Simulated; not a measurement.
## Electron–phonon scattering in TmGa3 (Pm-3m)

Aim: how strongly do electrons couple to phonons in TmGa3 (Pm-3m), and what resistivity does that give?

Main program and level: unnamed code; DFT PBEsol, scalar-relativistic, plane waves, PAW, the trivalent lanthanide norm-conserving with 4f in the core.

**1. Set-up**

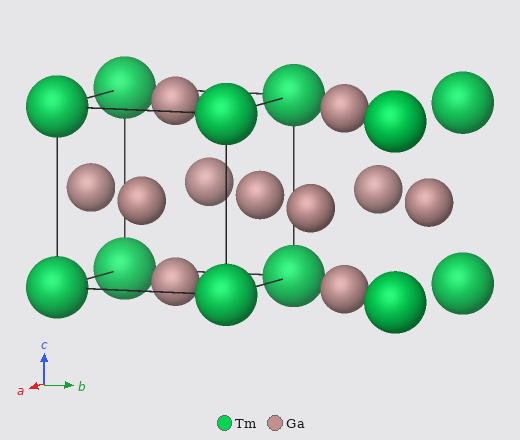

Start, viewed slightly off an axis; thulium green, gallium pink. 1×2×1 cells are drawn. Some periodic images of atoms are drawn too.

Coordinates:

```cif
data_structure
_symmetry_space_group_name_H-M 'P 1'
_symmetry_Int_Tables_number 1
_cell_length_a 4.1880
_cell_length_b 4.1880
_cell_length_c 4.1880
_cell_angle_alpha 90.000
_cell_angle_beta 90.000
_cell_angle_gamma 90.000
_cell_volume 73.45
loop_
_atom_site_label
_atom_site_type_symbol
_atom_site_fract_x
_atom_site_fract_y
_atom_site_fract_z
_atom_site_occupancy
Tm1 Tm 0.00000 0.00000 0.00000 1
Ga2 Ga 0.00000 0.50000 0.50000 1
Ga3 Ga 0.50000 0.00000 0.50000 1
Ga4 Ga 0.50000 0.50000 0.00000 1
```

**2. Relaxation**

The structure is brought to rest under this functional.

input.yaml

```yaml
crystal:
  lattice:
    - [4.188, 0.0, 0.0]
    - [0.0, 4.188, 0.0]
    - [0.0, 0.0, 4.188]
  atoms:
    - { symbol: Tm, position: [0.0, 0.0, 0.0] }
    - { symbol: Ga, position: [0.0, 0.5, 0.5] }
    - { symbol: Ga, position: [0.5, 0.0, 0.5] }
    - { symbol: Ga, position: [0.5, 0.5, 0.0] }
kpoints:
  mp_grid: { grid: [8, 8, 8] }
hamiltonian:
  xc: pbesol
  pseudopotentials:
    kind: paw
    paw: { Tm: "pseudopotentials/pbe/nc/lanthanide_3plus/Tm.nc.paw" }
scf:
  occupations: { method: gaussian, width: 0.1 }
output:
  forces: true
  stress: true
  eigenvalues: true
relax:
  adjacent_minimum: "off"
  f_tol: 0.005
  max_steps: 80
  cell: { stress_tol: 0.05 }
```

On the command line:

```
$ dft run input.yaml --threads 4 --pin off --max-ram 10240MiB --backend cpu --events-out ev --progress --plain --runs-dir out
```

Numbers of over 12 decimals in the logs are rounded to 6 here.

Output:

```text
Warning: <dir> the record states the generating functional pbe (its physics header spells it `PBE`), which answers neither for hamiltonian.xc's functional nor for the pbesol family's — results may be inconsistent (PPs are generated against a specific XC)
Tm: read from a norm-conserving record beside PAW files; such a site has no one-centre terms, and under a hybrid no exact exchange with its core (scaled_semilocal), whatever hamiltonian.pseudopotentials.frozen_core_exchange says
Engine: dft, aarch64-unknown-linux-gnu
Pseudopotentials: kind: paw
Pseudopotential: Tm, nc, valence charge 11, recommended cutoff 680.284656 eV (normal), <dir>
Pseudopotential: Ga, paw, valence charge 13, recommended cutoff 420 eV (normal), Ga.paw
Functional definition: PBEsol
  exchange = pbesol_x
  correlation = pbesol_c
Crystal: 4 atoms, lattice volume = 73.455 Å³
Basis set: ecut = 680.284656 eV, 2945 PW (Γ), exchange–correlation on 72×72×72 points (8 copies of the dense FFT grid, shifted against one another)
Bands: 30, of which v1, the nominal top of the filled ones, is band 25 counted from 1 (24 counted from 0)
Symmetry: 48 space group operations
Space group: Pm-3m (ITA 221), of the structure as read, at distance tolerance 4.2e-5 Å
k-points: 35 of 512
Non-local potential: Tm, projectors of the file, l = 0: 2, l = 1: 2, l = 2: 2, l = 3: 1
Non-local potential: Ga, projectors of the file, l = 0: 2, l = 1: 2, l = 2: 3, l = 3: 1
PAW form: soft (Blöchl's): semilocal exchange-correlation on the pseudo side does not see the compensation charge
PAW frozen core: Ga, regenerated for the run's functional, and the local potential with it (the file was generated under x = pbe(κ = 0.804, μ = 0.219515), c = pbe(β = 0.066725))
PAW one-centre angular grid: Ga, 590 points (default); XC on 64 Gauss nodes
Initial density: superposition of atomic densities (chi_scale 0.1, normalization cell, long waves kept (reshape's long-wave potential 0.00 eV rms))
Initial wavefunctions: pseudopotential atomic-orbital guess
Functional: x = pbesol(κ = 0.804, μ = 0.123457), c = pbesol(β = 0.046)
SCF iter   1: F=—  HF=-12477.676234 eV  |F-HF|=—  |Δ(HF+E_count)|=         —  Δρ=4.26e-2  dr2=2.55e0  ethr=3.10e-3  ⟨swp⟩=5.7  Hψ=4478  notcnv=0
preconditioner: auto → Kerker (q_TF=auto, 2.559 Å⁻¹)  [metal: Δε(μ)=0.071 eV  Ē_g=14.716 eV  σ=0.100 eV  W_gap=0.37  n_scr=18 (ndim 8)  ℏωp=30.0 eV  f_vac=0.000  D(μ)=1.64/eV (n_scr^D=6)]
SCF iter   2: F=—  HF=-12477.077261 eV  |F-HF|=—  |Δ(HF+E_count)|=   5.99e-1  Δρ=2.25e-2  dr2=7.11e-1  ethr=3.10e-3  ⟨swp⟩=3.0  Hψ=2303  notcnv=0  defer=24
preconditioner: auto → Resta (q_TF=auto, 2.559 Å⁻¹)  ε∞=4.7  [insulator: Δε(μ)=0.101 eV  Ē_g=15.504 eV  σ=0.100 eV  W_gap=0.51  n_scr=18 (ndim 8)  ℏωp=30.0 eV  f_vac=0.000  D(μ)=1.15/eV (n_scr^D=6)  ε∞_Penn≈4.7]
SCF iter   3: F=—  HF=-12476.858038 eV  |F-HF|=—  |Δ(HF+E_count)|=   2.19e-1  Δρ=1.02e-2  dr2=1.26e-1  ethr=1.42e-3  ⟨swp⟩=2.2  Hψ=1957  notcnv=0  defer=24
SCF iter   4: F=—  HF=-12476.814423 eV  |F-HF|=—  |Δ(HF+E_count)|=   4.36e-2  Δρ=2.23e-3  dr2=3.29e-3  ethr=2.52e-4  ⟨swp⟩=2.5  Hψ=1980  notcnv=0  defer=24
SCF iter   5: F=—  HF=-12476.815870 eV  |F-HF|=—  |Δ(HF+E_count)|=   1.45e-3  Δρ=7.39e-4  dr2=3.19e-4  ethr=6.59e-6  ⟨swp⟩=2.1  Hψ=1862  notcnv=0  defer=22
SCF iter   6: F=—  HF=-12476.815750 eV  |F-HF|=—  |Δ(HF+E_count)|=   1.20e-4  Δρ=8.74e-5  dr2=4.77e-6  ethr=6.38e-7  ⟨swp⟩=2.0  Hψ=1794  notcnv=0  defer=22
SCF iter   7: F=—  HF=-12476.815759 eV  |F-HF|=—  |Δ(HF+E_count)|=   9.51e-6  Δρ=3.11e-5  dr2=7.99e-7  ethr=9.54e-9  ⟨swp⟩=2.1  Hψ=1858  notcnv=0  defer=20
SCF iter   8: F=-12476.815759 eV  HF=-12476.815759 eV  |F-HF|=7.79e-9  |Δ(HF+E_count)|=   2.82e-7  Δρ=4.75e-6  dr2=1.49e-8  ethr=2.00e-10  ⟨swp⟩=7.6  Hψ=5866  notcnv=0
SCF 1 converged in 8 iterations: F = -12476.815759 eV  dr2 = 1.49e-8
  greatest PAW one-centre occupation: 0.994 electrons in one spin orbital (limit 2), on the Ga atom at site 1 (counted from 0), in its partial waves of l = 2
relax step   1: F+E_penalty+E_count = -12476.81575918 eV  Δ(F+E_penalty+E_count) = +0.000e0 eV  max|allowed force component| = 1.920e-29 eV/Å  Δτ_max = 0.0000 Å  P = -1.483 GPa  Ω = 73.455 Å³  (8 SCF iters, dr2 threshold 1.00e-7 eV, accepted)
Crystal: 4 atoms, lattice volume = 71.027 Å³
Basis set: ecut = 680.284656 eV, 2897 PW (Γ), exchange–correlation on 72×72×72 points (8 copies of the dense FFT grid, shifted against one another)
Initial density: handed on by an earlier stage of this run
Initial wavefunctions: those handed on with the density
iter 1 solved again at ethr=2.11e-5 eV; its pass at ethr=3.10e-3 eV (dr2=1.06e-2 eV) is discarded
SCF iter   1: F=—  HF=-12476.824096 eV  |F-HF|=—  |Δ(HF+E_count)|=         —  Δρ=2.36e-3  dr2=1.07e-2  ethr=2.11e-5  ⟨swp⟩=1.8  Hψ=5790  notcnv=0
preconditioner: auto → Kerker (q_TF=auto, 2.573 Å⁻¹)  [metal: Δε(μ)=0.065 eV  Ē_g=16.075 eV  σ=0.100 eV  W_gap=0.35  n_scr=18 (ndim 8)  ℏωp=30.5 eV  f_vac=0.000  D(μ)=1.15/eV (n_scr^D=6)]
SCF iter   2: F=—  HF=-12476.821875 eV  |F-HF|=—  |Δ(HF+E_count)|=   2.22e-3  Δρ=1.38e-3  dr2=4.02e-3  ethr=2.11e-5  ⟨swp⟩=2.6  Hψ=1755  notcnv=0
SCF iter   3: F=—  HF=-12476.820849 eV  |F-HF|=—  |Δ(HF+E_count)|=   1.03e-3  Δρ=8.25e-4  dr2=6.53e-4  ethr=8.04e-6  ⟨swp⟩=2.0  Hψ=1790  notcnv=0
SCF iter   4: F=—  HF=-12476.820385 eV  |F-HF|=—  |Δ(HF+E_count)|=   4.64e-4  Δρ=1.37e-4  dr2=1.63e-5  ethr=1.31e-6  ⟨swp⟩=2.0  Hψ=1793  notcnv=0
SCF iter   5: F=—  HF=-12476.820388 eV  |F-HF|=—  |Δ(HF+E_count)|=   2.86e-6  Δρ=5.89e-5  dr2=2.05e-6  ethr=3.25e-8  ⟨swp⟩=2.0  Hψ=1814  notcnv=0
SCF iter   6: F=-12476.820387 eV  HF=-12476.820387 eV  |F-HF|=2.14e-8  |Δ(HF+E_count)|=   6.14e-7  Δρ=1.40e-5  dr2=1.71e-7  ethr=8.00e-10  ⟨swp⟩=7.2  Hψ=5703  notcnv=0
SCF 2 converged in 6 iterations: F = -12476.820387 eV  dr2 = 1.71e-7
  greatest PAW one-centre occupation: 0.994 electrons in one spin orbital (limit 2), on the Ga atom at site 3 (counted from 0), in its partial waves of l = 2
relax step   2: F+E_penalty+E_count = -12476.82038707 eV  Δ(F+E_penalty+E_count) = -4.628e-3 eV  max|allowed force component| = 9.729e-30 eV/Å  Δτ_max = 0.0000 Å  P = +1.321 GPa  Ω = 71.027 Å³  energy of the carried Pulay correction = +2.730e-3 eV  (6 SCF iters, dr2 threshold 4.00e-7 eV, accepted)
Crystal: 4 atoms, lattice volume = 72.150 Å³
iter 1 solved again at ethr=4.55e-6 eV; its pass at ethr=3.10e-3 eV (dr2=2.27e-3 eV) is discarded
SCF iter   1: F=—  HF=-12476.824364 eV  |F-HF|=—  |Δ(HF+E_count)|=         —  Δρ=1.12e-3  dr2=2.46e-3  ethr=4.55e-6  ⟨swp⟩=2.0  Hψ=5182  notcnv=0
preconditioner: auto → Kerker (q_TF=auto, 2.567 Å⁻¹)  [metal: Δε(μ)=0.014 eV  Ē_g=16.113 eV  σ=0.100 eV  W_gap=0.08  n_scr=18 (ndim 8)  ℏωp=30.3 eV  f_vac=0.000  D(μ)=1.37/eV (n_scr^D=6)]
SCF iter   2: F=—  HF=-12476.823860 eV  |F-HF|=—  |Δ(HF+E_count)|=   5.05e-4  Δρ=6.52e-4  dr2=9.17e-4  ethr=4.55e-6  ⟨swp⟩=2.6  Hψ=1766  notcnv=0
SCF iter   3: F=—  HF=-12476.823622 eV  |F-HF|=—  |Δ(HF+E_count)|=   2.38e-4  Δρ=3.78e-4  dr2=1.40e-4  ethr=1.83e-6  ⟨swp⟩=2.0  Hψ=1790  notcnv=0
SCF iter   4: F=—  HF=-12476.823524 eV  |F-HF|=—  |Δ(HF+E_count)|=   9.80e-5  Δρ=6.39e-5  dr2=3.63e-6  ethr=2.80e-7  ⟨swp⟩=2.0  Hψ=1792  notcnv=0
SCF iter   5: F=-12476.823525 eV  HF=-12476.823525 eV  |F-HF|=2.80e-7  |Δ(HF+E_count)|=   9.15e-7  Δρ=2.33e-5  dr2=3.69e-7  ethr=8.00e-10  ⟨swp⟩=5.2  Hψ=6063  notcnv=0
SCF 3 converged in 5 iterations: F = -12476.823525 eV  dr2 = 3.69e-7
relax step   3: F+E_penalty+E_count = -12476.82352455 eV  Δ(F+E_penalty+E_count) = -3.137e-3 eV  max|allowed force component| = 3.714e-30 eV/Å  Δτ_max = 0.0000 Å  P = -0.042 GPa  Ω = 72.150 Å³  energy of the carried Pulay correction = +1.456e-3 eV  (5 SCF iters, dr2 threshold 4.00e-7 eV, accepted)
[...]
relax step   4: F+E_penalty+E_count = -12476.82214157 eV  Δ(F+E_penalty+E_count) = +1.383e-3 eV  max|allowed force component| = 8.382e-30 eV/Å  Δτ_max = 0.0000 Å  P = -0.070 GPa  Ω = 72.150 Å³  stress off target by 7.00e-2 GPa  SCF on the basis re-selected at this cell (its energy is not comparable with the rows above)  (6 SCF iters)
[...]
relax step   5: F+E_penalty+E_count = -12476.82222080 eV  Δ(F+E_penalty+E_count) = -7.923e-5 eV  max|allowed force component| = 1.473e-29 eV/Å  Δτ_max = 0.0000 Å  P = -0.002 GPa  Ω = 72.092 Å³  energy of the carried Pulay correction = +6.602e-5 eV  (4 SCF iters, dr2 threshold 1.22e-8 eV, accepted)
iter 1 solved again at ethr=1.64e-9 eV; its pass at ethr=3.10e-3 eV (dr2=8.20e-7 eV) is discarded
SCF iter   1: F=—  HF=-12476.822180 eV  |F-HF|=—  |Δ(HF+E_count)|=         —  Δρ=4.55e-6  dr2=1.18e-8  ethr=1.64e-9  ⟨swp⟩=4.5  Hψ=8311  notcnv=0
preconditioner: auto → Kerker (q_TF=auto, 2.567 Å⁻¹)  [metal: Δε(μ)=0.024 eV  Ē_g=16.086 eV  σ=0.100 eV  W_gap=0.14  n_scr=18 (ndim 8)  ℏωp=30.3 eV  f_vac=0.000  D(μ)=1.33/eV (n_scr^D=6)]
SCF iter   2: F=—  HF=-12476.822181 eV  |F-HF|=—  |Δ(HF+E_count)|=   1.02e-6  Δρ=2.90e-6  dr2=5.86e-9  ethr=2.35e-11  ⟨swp⟩=2.0  Hψ=1884  notcnv=0
SCF iter   3: F=—  HF=-12476.822181 eV  |F-HF|=—  |Δ(HF+E_count)|=  4.58e-10  Δρ=9.48e-7  dr2=6.18e-10  ethr=1.17e-11  ⟨swp⟩=2.2  Hψ=1703  notcnv=0
SCF iter   4: F=—  HF=-12476.822181 eV  |F-HF|=—  |Δ(HF+E_count)|=  3.66e-10  Δρ=4.05e-7  dr2=2.41e-10  ethr=1.24e-12  ⟨swp⟩=2.1  Hψ=1719  notcnv=0
SCF iter   5: F=-12476.822181 eV  HF=-12476.822181 eV  |F-HF|=1.46e-11  |Δ(HF+E_count)|=  2.36e-11  Δρ=1.78e-7  dr2=3.77e-11  ethr=1.00e-12  ⟨swp⟩=3.7  Hψ=4758  notcnv=0
SCF 6 converged in 5 iterations: F = -12476.822181 eV  dr2 = 3.77e-11
relax step   6: F+E_penalty+E_count = -12476.82218123 eV  Δ(F+E_penalty+E_count) = +3.958e-5 eV  max|allowed force component| = 4.049e-29 eV/Å  Δτ_max = 0.0000 Å  P = -0.003 GPa  Ω = 72.092 Å³  stress off target by 2.96e-3 GPa  SCF on the basis re-selected at this cell (its energy is not comparable with the rows above)  (5 SCF iters)
basis re-selected at this cell: Δ(F+E_penalty+E_count) = +3.958e-5 eV, ΔP = -0.001 GPa vs the last step (what re-selecting the basis moved, of the pressure what is left beyond the Pulay correction that the steps carried, after the strain that the cell walked since its last selection, with what the two solves' SCF thresholds leave and, on support functions, any second-order correction that the steps lacked; it is no m [...]
SCF converged after 5 iterations
Free energy (F): -12476.822181 eV
Harris-Foulkes:  -12476.822181 eV  (|F-HF|=1.46e-11)
Internal energy: -12476.815556 eV  (E = F + TS)
E sigma→0 (E₀):  -12476.818869 eV
Entropy (-TS):   -0.006625 eV (-1.656 meV/atom)
Fermi energy:    12.043232 eV
--- Per-component energies (eV) ---
  E_band       = -139.233856
  E_kinetic    = 663.772039
  E_local      = -5679.960412  (includes V_loc(G=0)·N_el)
  E_nonlocal   = 1253.358519
  E_hartree    = 2617.569027
  E_xc         = -524.418272
  E_vxc        = -390.580293  (∫ρ·V_xc dr)
  E_paw        = -5840.866149  (= ΣΔE_a)
  E_vpaw       = -1220.961828  (= ΣTr[D̂ρ^β])
  E_aug_tail   = -0.000007  (compensation charges beyond the density's cutoff)
  E_ewald      = -4968.859234
  E_core_change = 2.588933  (= ΣΔE_core)
  E_smearing   = -0.006625  (= −TS)
  E_closure    = -0.000000  (closes the sum)
  Σ components = -12476.822181   (vs F -12476.822181, Δ=0.00e0)
--- Forces (eV/Å), atoms counted from 1 ---
  atom   1  Tm     0.00000000     0.00000000     0.00000000
  atom   2  Ga    -0.00000000    -0.00000000     0.00000000
  atom   3  Ga     0.00000000    -0.00000000     0.00000000
  atom   4  Ga     0.00000000     0.00000000    -0.00000000
  max |Σ_I F_I| component: 4.26e-29 eV/Å
--- Stress (GPa, compression-positive) ---
       -0.002957      -0.000000      -0.000000
       -0.000000      -0.002957      -0.000000
       -0.000000      -0.000000      -0.002957
  P = ⅓ Tr σ = -0.0030 GPa (-0.030 kbar)
--- Band table (eV; the first three rows and the last of 35) ---
  k-point 0: bands = [... 21 lower, 8.6159, 10.4602, 10.4602, 10.4602, 14.8405, 14.8405, 14.8405, 15.0532, ... 1 higher]
  k-point 1: bands = [... 21 lower, 8.7384, 10.4558, 10.4558, 11.0165, 14.4103, 14.4103, 14.8397, 14.8735, ... 1 higher]
  k-point 2: bands = [... 21 lower, 9.1083, 10.4231, 10.4231, 11.9688, 13.1857, 13.9537, 13.9537, 14.9566, ... 1 higher]
  k-point 34: bands = [... 21 lower, 6.2718, 7.8047, 9.6334, 9.6334, 9.6334, 14.2558, 16.4665, 16.4665, ... 1 higher]
--- Relaxed structure (4 steps of the walk, 4 accepted, 2 SCFs on fresh bases) ---
  F+E_penalty+E_count = -12476.82218123 eV   max|allowed force component| = 4.049e-29 eV/Å   (the final SCF, on the basis selected at the relaxed cell)
  cell:  # Å, volume = 72.0918 Å³
    - [4.161936, 0, 0]
    - [0, 4.161936, 0]
    - [0, 0, 4.161936]
  atoms:
    - { symbol: Tm, position: [0, 0, 0] }
    - { symbol: Ga, position: [0, 0.500000, 0.500000] }
    - { symbol: Ga, position: [0.500000, 0, 0.500000] }
    - { symbol: Ga, position: [0.500000, 0.500000, 0] }
```

It took 15 s on 4 threads of Arm Neoverse V1, shared host; peak memory 0.5 GiB; 58 s of CPU time.

The files freeze the 4f shell of Tm into the core, so its moment is left out.

The steps of the relaxation:

```
step  energy less that of the first step (eV)  largest force component (eV/Å)  pressure (GPa)  volume (Å³)
   1                                   0.0000                          0.0000           -1.48        73.45
   2                                  -0.0046                          0.0000            1.32        71.03
   3                                  -0.0078                          0.0000           -0.04        72.15
  4*                                  -0.0064                          0.0000           -0.07        72.15
   5                                  -0.0065                          0.0000            0.00        72.09
  6*                                  -0.0064                          0.0000            0.00        72.09
```

Relaxation steps marked * repeat the geometry before them on a plane-wave basis chosen anew for their cell, so energy and pressure can jump there.

Forces are held to the 48 operations that the run works with; a distortion that breaks them can't arise in this run.

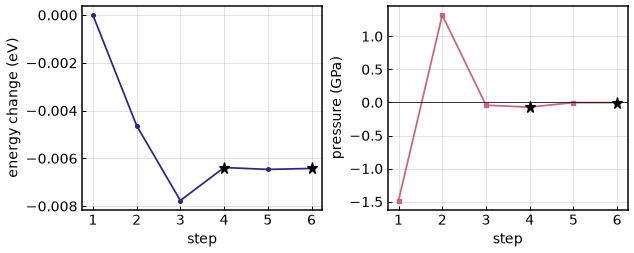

Energy and pressure along the relaxation. Stars mark steps on a basis chosen anew.

| conventional cell, symmetrised | before | after | change |
| --- | --- | --- | --- |
| a (Å) | 4.188 | 4.162 | -0.6 % |
| b (Å) | 4.188 | 4.162 | -0.6 % |
| c (Å) | 4.188 | 4.162 | -0.6 % |
| volume (Å³/atom) | 18.36 | 18.02 | -1.9 % |

This step gave:

| Property | Result |
| --- | --- |
| pressure | -0.002957 GPa |
| volume per atom | 18.02 Å³ |
| metallic on mesh | yes |
| gap on the k-mesh | 0 eV |

The largest force is now zero by symmetry and the largest stress component 0.0030 GPa, small enough for phonons.

(Continued in part 2 of 5.)

[Logs are printed without paths, hosts, clocks, repeated set-up lines and the standing remarks that a program may print on its own settings, such as how far it seeks lower states.]

[Hosts, paths, dates, database ids (printed as entryN), source tags and the programs' standing remarks are cut or masked in the printed files.]
